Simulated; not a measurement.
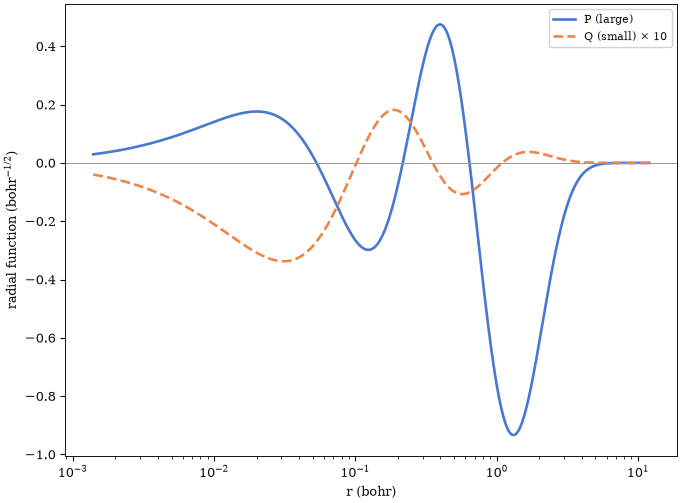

System: the krypton ion Kr²⁺, configuration [Ar] 3d10 4s2 4p4 (open shells shared over both j by 2j + 1). All numbers are computed, not measured: Dirac Kohn-Sham, AM05, spin-unpolarised, spherical densities, finite nucleus (the in-house radial solver).

The plot shows the large and small radial components of the 4s1/2 spinor.

Question: What does the plot show?

Answer: The spinor has κ = −1: the large component has l = 0 and 3 radial nodes (r = 0.0531, 0.217 and 0.643 bohr), the small one has l = 1. The small component carries 0.015 % of the norm; ⟨r⟩ = 1.50 bohr and the eigenvalue is −46.0 eV.

The run behind this took 0.1 s of wall time on one thread of AMD EPYC 7R43. The host was shared with other jobs, which can slow a run.
